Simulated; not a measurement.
**InPd (Pm-3m): relaxation followed by a look at the electronic structure in Python**

Aim: a relaxation followed by a look at the electronic structure, for InPd (Pm-3m), run from a script.

Computed with the Python package of the program. The levels of theory stand in the script.

**1. The system**

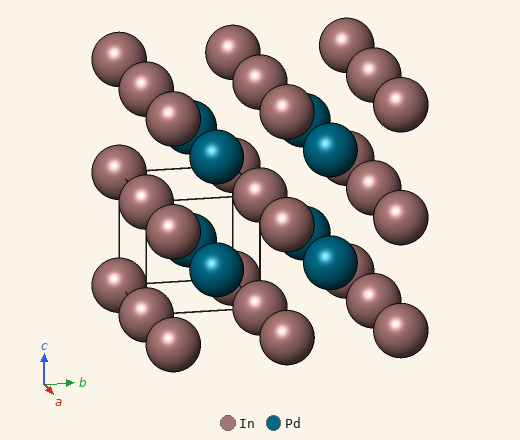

The starting structure, viewed slightly off an axis; indium brown, palladium blue. 2×2×2 cells are drawn. Atoms on cell faces are repeated.

The script holds or builds the structure itself.

**2. The script**

Contents of pipeline.py:

```python
"""From the given cell of InPd to a relaxed cell, its gap and its density of states."""

import dft
import numpy as np
from pymatgen.core import Lattice, Structure
from pymatgen.io.ase import AseAtomsAdaptor


def count_gap(report):
    # lowest empty less highest filled band, counting bands; zero where they overlap
    return max(report.get("gap_by_band_count_ev") or 0.0, 0.0)


def setup_for(crystal, spacing):
    return (
        crystal.calculation()
        .occupations(dft.OccupationsMethod.FERMI_DIRAC, width=0.1)
        .basis(470)
        .kpoints(spacing=spacing)
    )


def main() -> None:
    pmg_structure = Structure(
        Lattice([[3.271885, 0.0, 0.0], [0.0, 3.271885, 0.0], [0.0, 0.0, 3.271885]]),
        ["In", "Pd"],
        [
            [0.0, 0.0, 0.0],
            [0.5, 0.5, 0.5],
        ],
    )
    xtal = dft.Crystal.from_ase(AseAtomsAdaptor.get_atoms(pmg_structure))

    relaxed = setup_for(xtal, 0.3).relax(cell=True, force_tolerance=0.02, max_steps=40).checkpoint(write="relax.run", compress=False).run(threads=1, pin="off")
    cell = np.asarray(relaxed.lattice.cell_ang)
    print("relaxed edges (A):", np.linalg.norm(cell, axis=1).round(4), " volume:", round(abs(np.linalg.det(cell)), 3), "A^3")
    for site in relaxed.lattice.sites:
        print(" ", site.symbol, np.round(site.position_frac, 4) + 0.0)

    final = dft.Crystal.from_checkpoint("relax.run")
    result = setup_for(final, 0.22).functional("r2scan").stress().band_table().density_of_states(energy_step=0.05).run(threads=1, pin="off")
    data = result.report
    dos = result.density_of_states()
    print(f"pressure at the relaxed cell {np.trace(data['stress_gpa']) / 3:.3f} GPa, gap by band count {count_gap(data):.3f} eV")
    if count_gap(data) == 0:
        print("states/eV at the Fermi level:", round(float(np.interp(dos.fermi_ev, dos.energies_ev, dos.spin_summed_g_bin_mean_per_ev)), 3))


if __name__ == "__main__":
    main()
```

**3. The input behind the calls**

The package turns the script's settings into the engine's input (first run):

```yaml
crystal:
  lattice:
    - [3.271885, 0.0, 0.0]
    - [0.0, 3.271885, 0.0]
    - [0.0, 0.0, 3.271885]
  atoms:
    - { symbol: In, position: [0.0, 0.0, 0.0] }
    - { symbol: Pd, position: [0.5, 0.5, 0.5] }
basis:
  ecutwfc: 470.0
kpoints:
  mp_grid:
    kspacing: 0.3
scf:
  occupations:
    method: fermi_dirac
    width: 0.1
relax:
  f_tol: 0.02
  max_steps: 40
  cell: {}
checkpoint:
  write: relax.run
  compress: false
```

**4. Launch**

Run with:

```console
python pipeline.py
```

The program printed:

```text
relaxed edges (A): [3.3065 3.3065 3.3065]  volume: 36.15 A^3
  In [0. 0. 0.]
  Pd [0.5 0.5 0.5]
DeckWarning: crystal.checkpoint: the structure is that of relax.run, a `relax` run, at its step 4: its result, under pbe at a charge of 0 e; 2 atoms read, 0 with a starting moment [...]
DeckWarning: basis.ecutwfc = 470 eV is below the records' recommended 500 eV, and the density's cutoff is lower with it unless basis.ecutrho_ratio is high enough to keep the records' density cutoff: compare with a run at a higher cutoff
pressure at the relaxed cell -4.155 GPa, gap by band count 0.000 eV
states/eV at the Fermi level: 0.75
```

(Warnings from the package without file and line, shortened.)

Run time: 9.6 s. Hardware: 1 thread of Arm Neoverse V1, shared host; peak memory 0.52 GiB.

**5. Inputs of later runs**

The engine's inputs for the other runs:

Run 2, against run 1:

```diff
@@ -3,3 +3,3 @@
-    - [3.271885, 0.0, 0.0]
-    - [0.0, 3.271885, 0.0]
-    - [0.0, 0.0, 3.271885]
+    - [3.306521797974159, 1.2839532962581572e-34, -2.4876595115001794e-34]
+    - [1.2839532962581572e-34, 3.306521797974159, -3.209883240645393e-35]
+    - [-2.4876595115001794e-34, -9.62964972193618e-35, 3.306521797974159]
@@ -7,2 +7,2 @@
-    - { symbol: In, position: [0.0, 0.0, 0.0] }
-    - { symbol: Pd, position: [0.5, 0.5, 0.5] }
+    - { symbol: In, position: [-1.4276158486874455e-46, 1.3349044678888956e-47, 1.3383898581444803e-47] }
+    - { symbol: Pd, position: [0.49999999999999994, 0.49999999999999994, 0.49999999999999994] }
@@ -13 +13,3 @@
-    kspacing: 0.3
+    kspacing: 0.22
+hamiltonian:
+  xc: r2scan
@@ -18,7 +20,5 @@
-relax:
-  f_tol: 0.02
-  max_steps: 40
-  cell: {}
-checkpoint:
-  write: relax.run
-  compress: false
+output:
+  dos:
+    de: 0.05
+  stress: true
+  eigenvalues: true
```

Lines on the test bed's own set-up are left out of the output.

**6. The engine's runs**

The 2 runs, in the order started:

```
run   kind of run  k spacing  functional  energy (eV/atom)  final volume (Å³/atom)  pressure (GPa)  SCF cycles in all  CPU time (s)
  1    relaxation        0.3     not set        -6285.8495                   18.08            0.00                 31           4.5
  2  single point       0.22      r2scan        -6299.3409                   18.08           -4.15                  7           3.9
```

Energies are free energies F = E - TS of the smeared occupations. Totals hang on method, basis and potentials, so only like runs compare.

**7. Path of the relaxation of run 1**

The steps of the relaxation:

| step | E - E(step 1) (eV/cell) | largest force component (eV/Å) | pressure (GPa) | volume (Å³) |
| --- | --- | --- | --- | --- |
| 1 | 0.0000 | 0.0000 | 3.81 | 35.03 |
| 2 | 0.0077 | 0.0000 | -4.04 | 37.65 |
| 3 | -0.0124 | 0.0000 | -0.32 | 36.25 |
| 4 | -0.0125 | 0.0000 | -0.01 | 36.15 |
| 5 | -0.0129 | 0.0000 | 0.00 | 36.15 |

Step 1 is the start. Step 5 repeats the geometry before it on a plane-wave basis chosen anew for that cell, so its energy need not be comparable with the rows above. Step 2 was tried and not accepted.

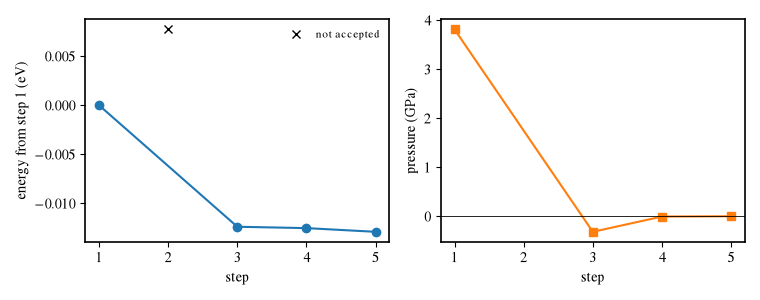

Energy and pressure along the relaxation.

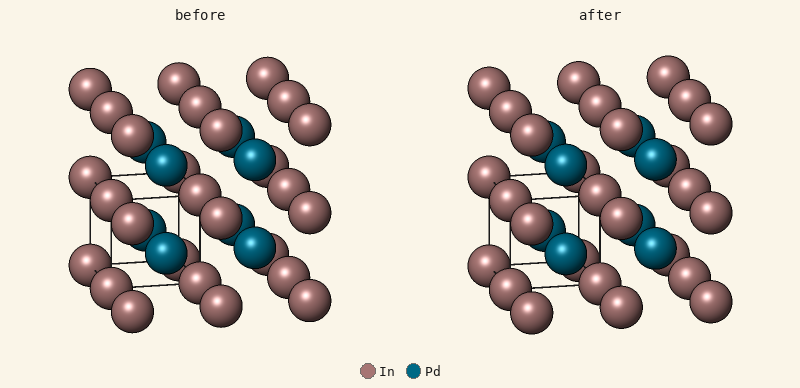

The structure before (left) and after (right) the relaxation, drawn at the same scale. The change is too small to see at this scale.

|  | before | after | change |
| --- | --- | --- | --- |
| a (Å) | 3.272 | 3.307 | +1.1 % |
| b (Å) | 3.272 | 3.307 | +1.1 % |
| c (Å) | 3.272 | 3.307 | +1.1 % |
| volume (Å³/atom) | 17.51 | 18.08 | +3.2 % |
| shortest distance (Å) | 2.834 | 2.864 | +1.1 % |
| space group (0.01 Å) | Pm-3m | Pm-3m | same |

Forces and stress were held to the start's 48 operations: a distortion of lower symmetry was not tested.

**8. What came out**

| quantity | value |
| --- | --- |
| runs compared | 2 |
| moves of the relaxation of run 1 | 2 |
| energy gained in run 1 (ahead of the last change of basis) | 6.3 meV/atom |
| last largest force component of run 1 | 0.0000 eV/Å |
| relaxed conventional cell of run 1 | a = 3.307 Å, b = 3.307 Å, c = 3.307 Å, α = 90.00°, β = 90.00°, γ = 90.00° |
| space group at the end of run 1 | Pm-3m |

What this shows: Run 2 has a cutoff under the recommended one, so what rests on it isn't a property of the system. In run 1, the volume grew by 3.2 % over 2 moves, and the space group stayed Pm-3m. Reading the output:
- The cutoff lies under the one recommended for these potentials in some of the runs.
- The run is spin-unpolarised.
- Under the recommended cutoff a pressure can be off by several GPa, even in sign.
- The mesh is modest for a metal, so energies can be off by several to tens of meV an atom and pressures by half a GPa or more; differences at equal mesh fare better.
- An absolute Fermi energy rests on an arbitrary zero of the periodic potential and has no direct meaning.
- This cell is a computed structure, which may not be the phase found in nature.
- Where the second run takes another functional or mesh than the relaxation, its pressure isn't zero; pressure is positive in compression.
- The computed bands are complete only to about 5.2 eV above the Fermi level; beyond that the density of states is undercounted.
